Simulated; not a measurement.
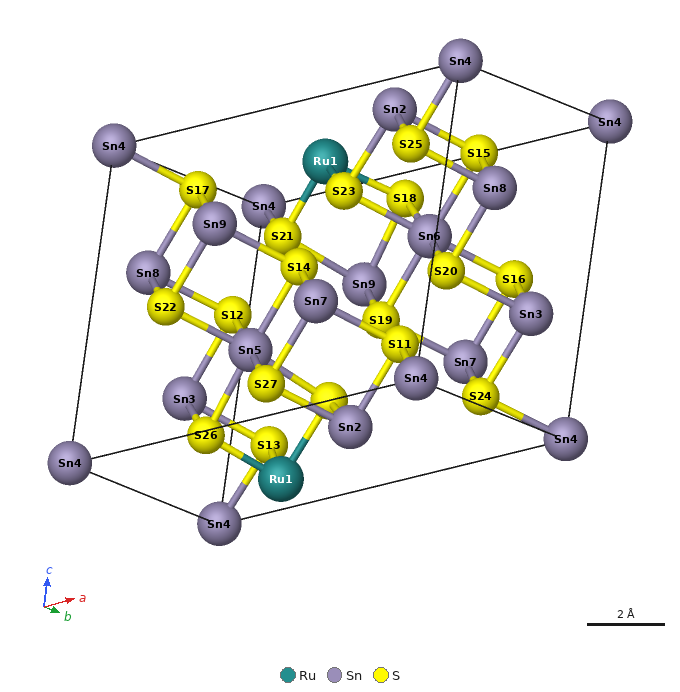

The starting structure (ball-and-stick view of the cell of the calculation, seen at an oblique angle; atoms are numbered from 1 in the order of the input). An atom can appear more than once, as a periodic image. Near neighbours in the periodic cell (some may lie outside the picture): Ru has 6 S at 2.35 to 2.46 Å; Sn has 6 S at 2.59 to 2.63 Å; S has 1 Ru at 2.35 to 2.46 Å and 2 Sn at 2.59 to 2.63 Å; S has 3 Sn at 2.59 to 2.61 Å.

Run report: Sn8RuS18, geometry relaxation (part 1 of 3)

Sn8RuS18 (defect cell, 27 atoms in the cell), computed with DFT PBE, scalar-relativistic, plane waves, PAW, spin-polarised.

The structure derives from a Materials Project entry. It belongs to a series of runs on one base structure; here: Ru on a Sn site (a), charge +0, atoms relaxed at the host's cell, started again with a moment of 4 μB. Figures and captions count atoms from 1; the log counts them from 0 in places.

The input:
```yaml
crystal:
  lattice:
    - [-5.554687371, 3.2070002489, 6.8276761428]
    - [0.0, -6.4140004978, 6.8276761428]
    - [5.554687371, 3.2070002489, 6.8276761428]
  atoms:
    - { symbol: Ru, position: [0.3261431127, 0.6601851645, 0.9921093172], spin: 4.0 }
    - { symbol: Sn, position: [0.6658439695, 0.3344064142, 1.0029129743] }
    - { symbol: Sn, position: [0.0006805707, 0.6688067251, 0.333888573] }
    - { symbol: Sn, position: [0.0003236133, -0.0001176621, 0.0028979696] }
    - { symbol: Sn, position: [0.3347270829, 0.3348203486, 0.3338927143] }
    - { symbol: Sn, position: [0.6655492161, 0.6679140291, 0.6677094504] }
    - { symbol: Sn, position: [0.6674827595, 0.0015896626, 0.3351734076] }
    - { symbol: Sn, position: [-0.0015392353, 0.3325168041, 0.6666581643] }
    - { symbol: Sn, position: [0.3338305566, -0.0003701478, 0.6676812693] }
    - { symbol: S, position: [0.4993035712, 0.5293183716, 0.1672249013] }
    - { symbol: S, position: [0.8505024935, 0.1845603815, 0.1851550306] }
    - { symbol: S, position: [0.181735665, 0.5158141725, 0.5201676396] }
    - { symbol: S, position: [0.1952005818, 0.8333465713, 0.1671982612] }
    - { symbol: S, position: [0.5167458278, 0.1840474474, 0.5185571748] }
    - { symbol: S, position: [0.8504677444, 0.5160004992, 0.8503339551] }
    - { symbol: S, position: [0.8499663668, 0.8508300355, 0.5185321589] }
    - { symbol: S, position: [0.1819380516, 0.1845047766, 0.8503182018] }
    - { symbol: S, position: [0.4986002677, 0.8327075296, 0.8624752293] }
    - { symbol: S, position: [0.4841609841, 0.8182339444, 0.4806728137] }
    - { symbol: S, position: [0.8161410469, 0.4849650424, 0.4836378599] }
    - { symbol: S, position: [0.1608046682, 0.8064081804, 0.8286400845] }
    - { symbol: S, position: [0.1509159651, 0.1502418159, 0.4836018911] }
    - { symbol: S, position: [0.4723531708, 0.4948895923, 0.8286373728] }
    - { symbol: S, position: [0.8141387455, 0.8184149928, 0.1519763475] }
    - { symbol: S, position: [0.8158541711, 0.149948888, 0.8194028511] }
    - { symbol: S, position: [0.1615378218, 0.4956613029, 0.1420127657] }
    - { symbol: S, position: [0.4843392359, 0.1482536719, 0.1519876583] }
  host:
    lattice:
      - [3.703124914, 0.0, 0.0]
      - [-1.851562457, 3.2070002489, 0.0]
      - [0.0, 0.0, 6.8276761428]
    atoms:
      - { symbol: Sn, position: [0.0, 0.0, 0.0] }
      - { symbol: S, position: [0.3333333333, 0.6666666667, 0.2164499887] }
      - { symbol: S, position: [0.6666666667, 0.3333333333, 0.7835500113] }
basis:
  ecutwfc: 420
  xc_grid: 2
kpoints:
  mp_grid: { grid: [2, 2, 2], shift: [0.5, 0.5, 0.5] }
hamiltonian:
  xc: pbe
scf:
  occupations: { method: gaussian, width: 0.01 }
output:
  forces: true
  stress: false
  eigenvalues: true
  populations: true
  charged_corrections:
    defect_position: [0.33333333, 0.66666667, 1.0]
    epsilon: [[16.679, 0.0, 0.0], [0.0, 16.679, 0.0], [0.0, 0.0, 3.6595]]
  write_density: true
  write_potential: true
  elf: true
  volumetric_format: npy
magnetization:
  spin_polarized: true
relax:
  adjacent_minimum: "off"
  f_tol: 0.025
  max_steps: 45
```

Launched with:
```bash
dft run input.yaml --threads 4 --pin off --max-ram 10240MiB --backend cpu --events-out ev --progress --plain --runs-dir out
```

Output:
```
Engine: dft, x86_64-unknown-linux-gnu
Pseudopotentials: kind: paw
Pseudopotential: Ru, paw, valence charge 16, recommended cutoff 420 eV (normal), Ru.paw
Pseudopotential: Sn, paw, valence charge 14, recommended cutoff 420 eV (normal), Sn.paw
Pseudopotential: S, paw, valence charge 6, recommended cutoff 420 eV (normal), S.paw
Functional definition: PBE
  parameter kappa = 0.804
  parameter beta = 0.06672455060314922
  exchange = pbe_x(kappa = kappa, mu = beta*pi^2/3)
  correlation = pbe_c(beta = beta)
Crystal: 27 atoms, lattice volume = 729.765 Å³
Basis set: ecut = 420 eV, 14267 PW (Γ), exchange–correlation on 128×128×128 points (8 copies of the dense FFT grid, shifted against one another)
Bands: 147, of which v1, the nominal top of the filled ones, is band 118 counted from 1 (117 counted from 0)
Symmetry: 1 space group operations
Space group: P1 (ITA 1), of the structure as read, at distance tolerance 9.0e-5 Å
Magnetic group: BNS 1.1 (UNI 1), of the structure as read, at distance tolerance 9.0e-5 Å
k-points: 4 of 8 (time reversal used)
Non-local potential: Ru, projectors of the file, l = 0: 3, l = 1: 2, l = 2: 2, l = 3: 1
Non-local potential: Sn, projectors of the file, l = 0: 2, l = 1: 2, l = 2: 2, l = 3: 2
Non-local potential: S, projectors of the file, l = 0: 2, l = 1: 2, l = 2: 2
PAW form: soft (Blöchl's): semilocal exchange-correlation on the pseudo side does not see the compensation charge
PAW one-centre angular grid: Ru, 590 points (default); XC on 64 Gauss nodes
PAW one-centre angular grid: Sn, 590 points (default); XC on 64 Gauss nodes
PAW one-centre angular grid: S, 110 points (default); XC on 64 Gauss nodes
Initial density: superposition of atomic densities (chi_scale 0.1, normalization cell, long waves kept (reshape's long-wave potential 0.21 eV rms))
Starting moments: Σ|m| = 4 μB on 1 of 27 sites
Initial wavefunctions: pseudopotential atomic-orbital guess
Functional: x = pbe(κ = 0.804, μ = 0.2195149727645171), c = pbe(β = 0.06672455060314922)
SCF iter   1: F=—  HF=-70322.106733 eV  |F-HF|=—  |Δ(HF+E_count)|=         —  Δρ=3.13e-2 (↑3.13e-2 ↓2.15e-2)  dr2=3.57e1  dr2_m=4.50e-1  M=2.000 μB ∫|m|=3.086 μB  β_m=0.30  ethr=3.10e-3  ⟨swp⟩=6.0  Hψ=4558  notcnv=0  defer=45
Mixer restart at iter 1: flushing history
preconditioner: auto → Resta (q_TF=auto, 2.260 Å⁻¹)  ε∞=3.0  [insulator: Δε(μ)=0.019 eV  Ē_g=14.650 eV  σ=0.010 eV  W_gap=0.82  n_scr=142 (ndim 8)  ℏωp=20.8 eV  f_vac=0.148  D(μ)=11.47/eV (n_scr^D=56)  ε∞_Penn≈3.0]
spin=Collinear: Resta preconditioning applied to the charge; magnetization (m = ρ↑ − ρ↓) channel mixes plain (no charge-response kernel on spin).
SCF iter   2: F=—  HF=-70318.938267 eV  |F-HF|=—  |Δ(HF+E_count)|=    3.17e0  Δρ=1.44e-2 (↑1.44e-2 ↓1.19e-2)  dr2=3.94e0  dr2_m=2.73e-1  M=2.000 μB ∫|m|=2.816 μB  β_m=0.36  ethr=3.10e-3  ⟨swp⟩=4.1  Hψ=2479  notcnv=0  defer=174
SCF iter   3: F=—  HF=-70318.618051 eV  |F-HF|=—  |Δ(HF+E_count)|=   3.20e-1  Δρ=8.47e-3 (↑7.84e-3 ↓8.47e-3)  dr2=9.60e-1  dr2_m=1.52e-1  M=2.000 μB ∫|m|=2.689 μB  β_m=0.64  ethr=1.67e-3  ⟨swp⟩=2.8  Hψ=1803  notcnv=0  defer=178
SCF iter   4: F=—  HF=-70319.025808 eV  |F-HF|=—  |Δ(HF+E_count)|=   4.08e-1  Δρ=2.50e-3 (↑2.50e-3 ↓2.09e-3)  dr2=4.11e-2  dr2_m=2.60e-2  M=2.000 μB ∫|m|=2.482 μB  β_m=0.75  ethr=4.07e-4  ⟨swp⟩=3.2  Hψ=2209  notcnv=0  defer=178
SCF iter   5: F=—  HF=-70319.123487 eV  |F-HF|=—  |Δ(HF+E_count)|=         —  Δρ=2.83e-3 (↑1.37e-3 ↓2.83e-3)  dr2=5.50e-2  dr2_m=2.74e-2  M=2.000 μB ∫|m|=2.305 μB  β_m=0.75  ethr=1.74e-5  ⟨swp⟩=3.4  Hψ=2306  notcnv=0  defer=178
Mixer restart at iter 5: flushing history
SCF iter   6: F=—  HF=-70319.120572 eV  |F-HF|=—  |Δ(HF+E_count)|=         —  Δρ=1.45e-3 (↑1.45e-3 ↓6.26e-4)  dr2=5.23e-2  dr2_m=1.62e-3  M=2.000 μB ∫|m|=2.293 μB  β_m=0.75  ethr=1.74e-5  ⟨swp⟩=3.8  Hψ=2408  notcnv=0  defer=178
Mixer restart at iter 6: flushing history
SCF iter   7: F=—  HF=-70319.126379 eV  |F-HF|=—  |Δ(HF+E_count)|=   5.81e-3  Δρ=1.79e-3 (↑6.47e-4 ↓1.79e-3)  dr2=8.63e-2  dr2_m=2.75e-3  M=2.000 μB ∫|m|=2.272 μB  β_m=0.50  ethr=1.74e-5  ⟨swp⟩=5.4  Hψ=2780  notcnv=0  defer=167
SCF iter   8: F=—  HF=-70319.120655 eV  |F-HF|=—  |Δ(HF+E_count)|=   5.72e-3  Δρ=4.08e-4 (↑2.57e-4 ↓4.08e-4)  dr2=6.79e-4  dr2_m=6.95e-4  M=2.000 μB ∫|m|=2.276 μB  β_m=0.78  ethr=1.74e-5  ⟨swp⟩=3.8  Hψ=2259  notcnv=0  defer=167
SCF iter   9: F=—  HF=-70319.120748 eV  |F-HF|=—  |Δ(HF+E_count)|=   9.28e-5  Δρ=6.33e-5 (↑6.00e-5 ↓6.33e-5)  dr2=1.15e-4  dr2_m=1.58e-5  M=2.000 μB ∫|m|=2.269 μB  β_m=0.72  ethr=2.88e-7  ⟨swp⟩=2.5  Hψ=1971  notcnv=0  defer=167
SCF iter  10: F=—  HF=-70319.120743 eV  |F-HF|=—  |Δ(HF+E_count)|=   5.25e-6  Δρ=1.61e-5 (↑1.23e-5 ↓1.61e-5)  dr2=1.49e-5  dr2_m=2.90e-7  M=2.000 μB ∫|m|=2.268 μB  β_m=0.66  ethr=4.87e-8  ⟨swp⟩=2.0  Hψ=1563  notcnv=0  defer=167
SCF iter  11: F=—  HF=-70319.120745 eV  |F-HF|=—  |Δ(HF+E_count)|=   2.01e-6  Δρ=7.72e-6 (↑5.13e-6 ↓7.72e-6)  dr2=1.74e-6  dr2_m=1.12e-7  M=2.000 μB ∫|m|=2.268 μB  β_m=0.79  ethr=6.31e-9  ⟨swp⟩=2.0  Hψ=1532  notcnv=0  defer=167
SCF iter  12: F=-70319.120746 eV  HF=-70319.120746 eV  |F-HF|=2.37e-7  |Δ(HF+E_count)|=   1.34e-6  Δρ=3.26e-6 (↑2.03e-6 ↓3.26e-6)  dr2=3.97e-7  dr2_m=9.78e-9  M=2.000 μB ∫|m|=2.268 μB  ethr=7.37e-10  ⟨swp⟩=16.9  Hψ=10340  notcnv=0
SCF 1 converged in 12 iterations: F = -70319.120746 eV  dr2 = 3.97e-7
  greatest PAW one-centre occupation: 0.999 electrons in one spin orbital (limit 2), on the Ru atom at site 0 (counted from 0), in its partial waves of l = 0
relax step   1: F+E_penalty+E_count = -70319.12074569 eV  Δ(F+E_penalty+E_count) = +0.000e0 eV  max|allowed force component| = 1.314e-2 eV/Å  Δτ_max = 0.0000 Å  (12 SCF iters, dr2 threshold 1.56e-5 eV, accepted)
Initial density: handed on by an earlier stage of this run
Starting moments: Σ|m| = 4 μB on 1 of 27 sites; this step starts from the density that it was given
Initial wavefunctions: those handed on with the density
iter 1 solved again at ethr=9.50e-11 eV; its pass at ethr=3.10e-3 eV (dr2=2.24e-7 eV) is discarded
SCF iter   1: F=—  HF=-70319.120746 eV  |F-HF|=—  |Δ(HF+E_count)|=         —  Δρ=2.14e-6 (↑1.83e-6 ↓2.14e-6)  dr2=2.23e-7  dr2_m=5.82e-9  M=2.000 μB ∫|m|=2.268 μB  β_m=0.65  ethr=9.50e-11  ⟨swp⟩=1.0  Hψ=2784  notcnv=0
preconditioner: auto → none  [metal: Δε(μ)=0.001 eV  Ē_g=14.671 eV  σ=0.010 eV  W_gap=0.05  n_scr=136 (ndim 8)  ℏωp=20.8 eV  f_vac=0.173  D(μ)=28.14/eV (n_scr^D=214)]
SCF iter   2: F=—  HF=-70319.120746 eV  |F-HF|=—  |Δ(HF+E_count)|=   1.92e-7  Δρ=2.87e-6 (↑2.55e-6 ↓2.87e-6)  dr2=7.72e-7  dr2_m=3.74e-9  M=2.000 μB ∫|m|=2.268 μB  β_m=0.30  ethr=9.45e-11  ⟨swp⟩=2.0  Hψ=1965  notcnv=0
SCF iter   3: F=—  HF=-70319.120746 eV  |F-HF|=—  |Δ(HF+E_count)|=   1.48e-7  Δρ=9.50e-7 (↑7.45e-7 ↓9.50e-7)  dr2=1.22e-8  dr2_m=2.53e-9  M=2.000 μB ∫|m|=2.268 μB  β_m=0.44  ethr=9.45e-11  ⟨swp⟩=2.0  Hψ=1641  notcnv=0
SCF iter   4: F=—  HF=-70319.120746 eV  |F-HF|=—  |Δ(HF+E_count)|=   4.19e-8  Δρ=5.40e-7 (↑4.29e-7 ↓5.40e-7)  dr2=8.48e-9  dr2_m=9.12e-10  M=2.000 μB ∫|m|=2.268 μB  β_m=0.41  ethr=5.18e-12  ⟨swp⟩=2.0  Hψ=2109  notcnv=0
iter 5 did not close the SCF: its close was put off for a magnetic moment that had not settled (scf_convergence_deferred on its scf_iter line)
SCF iter   5: F=-70319.120746 eV  HF=-70319.120746 eV  |F-HF|=4.69e-8  |Δ(HF+E_count)|=   1.67e-8  Δρ=1.43e-6 (↑2.62e-7 ↓1.43e-6)  dr2=5.18e-8  dr2_m=2.72e-9  M=2.000 μB ∫|m|=2.268 μB  β_m=0.43  ethr=3.59e-12  ⟨swp⟩=5.9  Hψ=6874  notcnv=0
iter 6 did not close the SCF: its close was put off for a magnetic moment that had not settled (scf_convergence_deferred on its scf_iter line)
SCF iter   6: F=-70319.120746 eV  HF=-70319.120746 eV  |F-HF|=3.37e-8  |Δ(HF+E_count)|=  7.86e-10  Δρ=1.18e-6 (↑2.25e-7 ↓1.18e-6)  dr2=3.69e-8  dr2_m=1.80e-9  M=2.000 μB ∫|m|=2.268 μB  β_m=0.52  ethr=3.59e-12  ⟨swp⟩=5.1  Hψ=5814  notcnv=0
SCF iter   7: F=-70319.120746 eV  HF=-70319.120746 eV  |F-HF|=5.11e-9  |Δ(HF+E_count)|=   1.86e-9  Δρ=4.74e-7 (↑1.05e-7 ↓4.74e-7)  dr2=5.63e-9  dr2_m=3.48e-10  M=2.000 μB ∫|m|=2.268 μB  ethr=3.59e-12  ⟨swp⟩=5.2  Hψ=5908  notcnv=0
SCF 2 converged in 7 iterations: F = -70319.120746 eV  dr2 = 5.63e-9
relax step   2: F+E_penalty+E_count = -70319.12074598 eV  Δ(F+E_penalty+E_count) = -2.927e-7 eV  max|allowed force component| = 1.323e-2 eV/Å  Δτ_max = 0.0000 Å  (7 SCF iters, accepted)
```

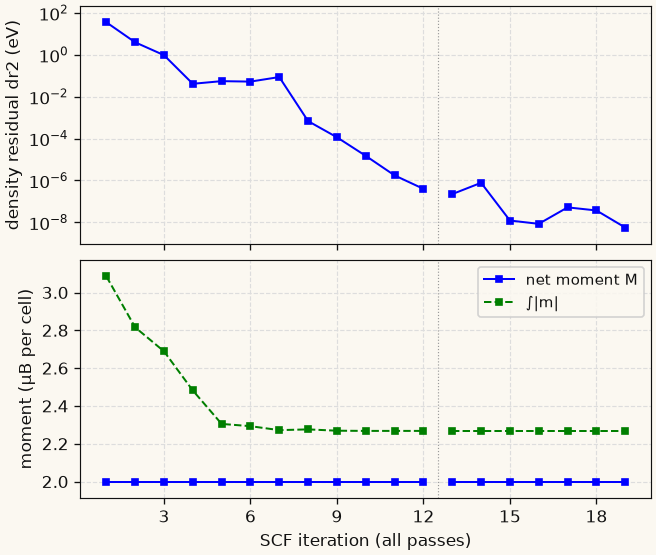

Convergence of the self-consistent field: density residual dr2 and magnetic moment against the SCF iteration. The dotted lines part the SCF passes of the relaxation: geometry steps, rejected trials and re-solves on a re-selected basis. The passes take 12 and 7 iterations. The net moment stays at 2.0 μB per cell.

```
SCF converged after 7 iterations
Magnetization: 2.0000 μB (119.0000 up, 117.0000 down)
Absolute magnetization: 2.2701 μB (∫|ρ↑−ρ↓|, with the PAW one-centre terms)
Spin contamination: 0.0177 ħ² per cell (⟨S²⟩ above its minimum at these occupations)
Per-site moments (μB) at R_I (Å): [(0.9106948773137741, 0.9693645104545722), (0.006308381717880604, 1.0668549530224336), (0.003133950298495733, 1.0664673259755986), (0.006298380598461301, 1.0667278116239653), (0.0031403991881102634, 1.066477367312895), (0.004033884692770554, 1.0679659300551578), (-0.0013297277042151013, 1.069707185396477), (-0.0015141056485914349, 1.0700928609337488), (0.004034510139187619, 1.067962451664687), (0.0003684305424787865, 1.012994086959338), (-0.0015399696203588968, 1.0706491307504484), (0.06406925806905764, 1.0702738750229526), (0.0003398096996996123, 1.0129537438749143), (-0.0022064185021132684, 1.070669780437489), (0.0703382096078271, 1.0726660516391775), (-0.00220954649595857, 1.0706850660448872), (0.0702682401842978, 1.0726164775503442), (0.0061681442902205225, 1.0033984611238942), (0.07885030333152736, 1.0700451738749017), (-0.004776652556780397, 1.0703536455731295), (0.06527366950576172, 0.9694797046946767), (-0.004773527401451868, 1.0703347918112542), (0.06532380818525083, 0.9693645104545722), (0.06820815751600373, 1.0698179150363605), (-0.00522299388668993, 1.0700928609337488), (0.06674148961350461, 0.9731600665350582), (0.06823855478905383, 1.069707185396477)]
Free energy (F): -70319.120746 eV
```

Timing: the PBE relaxation behind this (27 atoms in its input) needed 2.9 min of wall time on 4 threads of Intel Xeon at 2.5 GHz (Skylake/Cascade Lake), with a peak memory of 2.5 GiB. The machine was shared, so the time is rough. The program was a development build.
